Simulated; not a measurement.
Single-point calculation of AlNi

- system: AlNi (Pm-3m, 2 atoms in the cell)
- method: DFT, PBEsol, plane waves, PAW, no spin polarisation

The structure derives from an entry of the Crystallography Open Database. Figures and captions count atoms from 1; the log counts them from 0 in places.

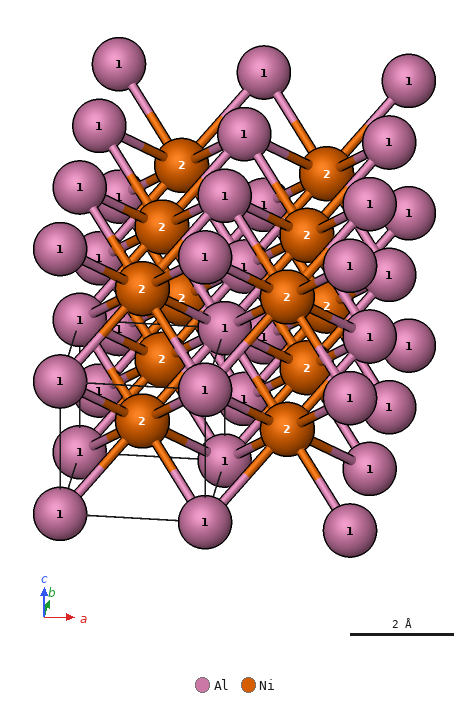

*The input geometry (ball-and-stick view of the cell of the calculation, set on other vectors, repeated 2 × 3 × 2, seen at an oblique angle; atoms are numbered from 1 in the order of the input). An atom can appear more than once, as a periodic image.*

## Input file
```yaml
crystal:
  lattice:
    - [4.0477133414, 0.0, 0.0]
    - [-2.0238566707, 3.5054225809, 0.0]
    - [2.0238566707, 1.1684741936, 1.6524720519]
  atoms:
    - { symbol: Al, position: [0.0, 0.0, 0.0] }
    - { symbol: Ni, position: [0.0, 0.5, 0.5] }
basis:
  ecutwfc: 420
kpoints:
  mp_grid: { grid: [9, 9, 21] }
hamiltonian:
  xc: pbesol
  pseudopotentials: { kind: paw, source: dft }
scf:
  occupations: { method: gaussian, width: 0.1 }
output:
  forces: true
  eigenvalues: true
  stress: true
```

Hardware: 2 threads of Arm Neoverse V1, 24 GiB of memory available, shared host.

Command:
```bash
dft run input.yaml --threads 2 --pin off --max-ram 5120MiB --backend cpu --events-out ev --progress --plain --runs-dir out
```

## What the program printed
```
Warning: basis.ecutwfc = 420 eV is below the records' recommended 920 eV, and the density's cutoff is lower with it unless basis.ecutrho_ratio is high enough to keep the records' density cutoff: compare with a run at a higher cutoff
Warning: crystal.symmetry: narrowed to the stabiliser of the k-point mesh — unitary ops 48 → 4; excluded 44 operations that carry a point of the 9×9×21 mesh (shift [0, 0, 0]) off the mesh (the run samples exactly the mesh kpoints.mp_grid names, as under crystal.symmetry.detect: false, and its converged state has the mesh's symmetry, not the crystal's; ε∞, the Born charges and the force constants of a linear response (`dielectric:` by the response, `phonons.method: dfpt`) are averaged over those of the crystal's operations that the state keeps within a tolerance, where `mesh_tensors`, `unaveraged_element` or `gamma_mean_max_change_ev_ang2` stands beside them; a row that `dielectric.field_direction` solves alone is averaged likewise, with nothing beside; a Γ-centred mesh of equal divisions is mapped onto itself by every operation and keeps the whole group, as does a half-shifted one under kpoints.further_shifts: images)
basis.fft_grid_basis auto: the FFT boxes are laid along the combinations [[1, 1, -1], [-1, 0, 1], [0, 0, 1]] of the cell's own vectors, 2.862, 2.862 and 2.862 Å long. The dense box has 24×20×20 points. Along the cell's own vectors, as sized, it would have 30×30×20, 1.88 times as many. Of the 48 symmetry operations that the crystal satisfies within crystal.symmetry.tolerance (time reversal apart; of a slab, those that keep its plane) the dense box along the cell's own vectors carries 4, and the one as laid loses 2 of those. basis.fft_grid_basis: typed keeps the cell's own vectors: state it where this run's energies or levels are differenced outside the engine with another run's, or held beside a run that keeps those vectors.
Engine: dft, aarch64-unknown-linux-gnu
Pseudopotentials: kind: paw
Pseudopotential: Al, paw, valence charge 11, recommended cutoff 900 eV (normal), Al.paw
Pseudopotential: Ni, paw, valence charge 18, recommended cutoff 920 eV (normal), Ni.paw
Functional definition: PBEsol
  exchange = pbesol_x
  correlation = pbesol_c
Crystal: 2 atoms, lattice volume = 23.447 Å³
Basis set: ecut = 420 eV, 461 PW (Γ), FFT grids on a1+a2−a3, −a1+a3, a3, exchange–correlation on 48×40×40 points (8 copies of the dense FFT grid, shifted against one another)
Bands: 19, of which v1, the nominal top of the filled ones, is band 15 counted from 1 (14 counted from 0)
Symmetry: 4 space group operations
k-points: 475 of 1701
Non-local potential: Al, projectors of the file, l = 0: 2, l = 1: 2, l = 2: 1
Non-local potential: Ni, projectors of the file, l = 0: 3, l = 1: 3, l = 2: 3, l = 3: 2, l = 4: 1
PAW form: soft (Blöchl's): semilocal exchange-correlation on the pseudo side does not see the compensation charge
PAW frozen core: Al, regenerated for the run's functional, and the local potential with it (the file was generated under x = pbe(κ = 0.804, μ = 0.2195149727645171), c = pbe(β = 0.06672455060314922))
PAW frozen core: Ni, regenerated for the run's functional, and the local potential with it (the file was generated under x = pbe(κ = 0.804, μ = 0.2195149727645171), c = pbe(β = 0.06672455060314922))
PAW one-centre angular grid: Al, 110 points (default); XC on 64 Gauss nodes
PAW one-centre angular grid: Ni, 590 points (default); XC on 64 Gauss nodes
Initial density: superposition of atomic densities (chi_scale 0.1, normalization cell, long waves kept (reshape's long-wave potential 0.00 eV rms))
Initial wavefunctions: pseudopotential atomic-orbital guess
Functional: x = pbesol(κ = 0.804, μ = 0.12345679012345678), c = pbesol(β = 0.046)
SCF iter   1: F=—  HF=-8213.747054 eV  |F-HF|=—  |Δ(HF+E_count)|=         —  Δρ=1.30e-1  dr2=1.27e0  ethr=3.10e-3  ⟨swp⟩=5.6  Hψ=44232  notcnv=0
preconditioner: auto → none  [metal: Δε(μ)=0.023 eV  Ē_g=9.672 eV  σ=0.100 eV  W_gap=0.13  n_scr=6 (ndim 8)  ℏωp=27.6 eV  f_vac=0.000  D(μ)=0.83/eV (n_scr^D=6)  sad-step TF]
SCF iter   2: F=—  HF=-8213.061159 eV  |F-HF|=—  |Δ(HF+E_count)|=   6.86e-1  Δρ=3.87e-2  dr2=2.13e-1  ethr=3.10e-3  ⟨swp⟩=2.0  Hψ=21682  notcnv=0  defer=168
SCF iter   3: F=—  HF=-8212.983975 eV  |F-HF|=—  |Δ(HF+E_count)|=   7.72e-2  Δρ=1.70e-2  dr2=3.70e-2  ethr=7.36e-4  ⟨swp⟩=2.8  Hψ=17066  notcnv=0  defer=168
SCF iter   4: F=—  HF=-8212.985514 eV  |F-HF|=—  |Δ(HF+E_count)|=   1.54e-3  Δρ=2.55e-3  dr2=3.72e-4  ethr=1.28e-4  ⟨swp⟩=1.1  Hψ=10688  notcnv=0  defer=168
SCF iter   5: F=—  HF=-8212.985856 eV  |F-HF|=—  |Δ(HF+E_count)|=   3.42e-4  Δρ=1.77e-4  dr2=3.73e-6  ethr=1.28e-6  ⟨swp⟩=1.7  Hψ=11546  notcnv=0  defer=168
SCF iter   6: F=—  HF=-8212.986481 eV  |F-HF|=—  |Δ(HF+E_count)|=   6.25e-4  Δρ=1.42e-5  dr2=1.45e-8  ethr=3.45e-10  ⟨swp⟩=6.5  Hψ=51075  notcnv=0
SCF iter   7: F=-8212.986481 eV  HF=-8212.986481 eV  |F-HF|=7.99e-10  |Δ(HF+E_count)|=   7.29e-9  Δρ=2.24e-6  dr2=8.78e-10  ethr=5.01e-11  ⟨swp⟩=2.2  Hψ=28755  notcnv=0
SCF 1 converged in 7 iterations: F = -8212.986481 eV  dr2 = 8.78e-10
  greatest PAW one-centre occupation: 0.991 electrons in one spin orbital (limit 2), on the Al atom at site 0 (counted from 0), in its partial waves of l = 1
SCF converged after 7 iterations
Free energy (F): -8212.986481 eV
Harris-Foulkes:  -8212.986481 eV  (|F-HF|=7.99e-10)
Internal energy: -8212.982564 eV  (E = F + TS)
E sigma→0 (E₀):  -8212.984523 eV
Entropy (-TS):   -0.003917 eV (-1.958 meV/atom)
Fermi energy:    15.830900 eV
--- Per-component energies (eV) ---
  E_band       = -774.090930
  E_kinetic    = 1005.442251
  E_local      = -6230.869426  (includes V_loc(G=0)·N_el)
  E_nonlocal   = 863.331105
  E_hartree    = 2035.779393
  E_xc         = -239.199339
  E_vxc        = -312.283653  (∫ρ·V_xc dr)
  E_paw        = -1672.795140  (= ΣΔE_a)
  E_vpaw       = -171.268821  (= ΣTr[D̂ρ^β])
  E_aug_tail   = -0.003395  (compensation charges beyond the density's cutoff)
  E_ewald      = -3974.927604
  E_core_change = 0.259591  (= ΣΔE_core)
  E_smearing   = -0.003917  (= −TS)
  E_closure    = 0.000000  (closes the sum)
  Σ components = -8212.986481   (vs F -8212.986481, Δ=0.00e0)
--- Forces (eV/Å), atoms counted from 1 ---
  atom   1  Al     0.00000000     0.00000000     0.00000000
  atom   2  Ni     0.00000000     0.00000000     0.00000000
  max |Σ_I F_I| component: 0.00e0 eV/Å
--- Stress (GPa, compression-positive) ---
        3.972321       0.027084      -0.102007
        0.027084       3.941046      -0.058894
       -0.102007      -0.058894       3.699746
  P = ⅓ Tr σ = 3.8710 GPa (38.710 kbar)
--- Band table (eV; the first three rows and the last of 475) ---
  k-point 0: bands = ["-88.5152", "-87.5680", "-49.0312", "-49.0305", "-49.0302", "-48.7724", "-48.7693", "-48.7684", "4.5230", "12.5360", "12.5362", "14.1833", "14.1856", "14.1865", "21.3604", "21.3613", "21.3618", "23.9643", "23.9647"]
  k-point 1: bands = ["-88.5150", "-87.5678", "-49.0283", "-49.0280", "-49.0231", "-48.7705", "-48.7673", "-48.7664", "4.6498", "12.5526", "12.5529", "14.1517", "14.1626", "14.1634", "20.8385", "20.8390", "21.2090", "24.6887", "24.6890"]
  k-point 2: bands = ["-88.5146", "-87.5674", "-49.0223", "-49.0221", "-49.0001", "-48.7772", "-48.7648", "-48.7639", "5.0276", "12.5870", "12.5873", "14.0638", "14.0892", "14.0901", "19.9583", "19.9587", "20.8550", "26.1539", "26.1543"]
  k-point 474: bands = ["-88.5132", "-87.5667", "-49.0339", "-48.9893", "-48.9670", "-48.8252", "-48.8104", "-48.7779", "8.5943", "9.3471", "13.0361", "13.4512", "13.5737", "14.2918", "15.0570", "23.4300", "24.8973", "25.7143", "26.5495"]
```

## Summary

- outcome: converged
- space group (tolerance 0.01 Å): Pm-3m (221)
- electrons treated: 29
- free energy: −8212.9865 eV
- Fermi energy: 15.831 eV
- gap on the k-point mesh: none (metallic)
- pressure: 3.87 GPa
- largest force (length of the vector): under 0.001 eV/Å
- wall time: 7.6 s (CPU time 15 s)
- peak memory: 0.44 GiB

## Remarks

Settings chosen away from the usual ones: hamiltonian.pseudopotentials set to {"kind": "paw", "source": "dft"}. These settings are looser than, or depart from, a standard set-up, so the numbers are not reference values for this system. Warnings of the run: the cutoff is below the recommended one; the k-point mesh lowers the symmetry that the run can use. The run has no spin polarisation, so a magnetic state may lie lower.
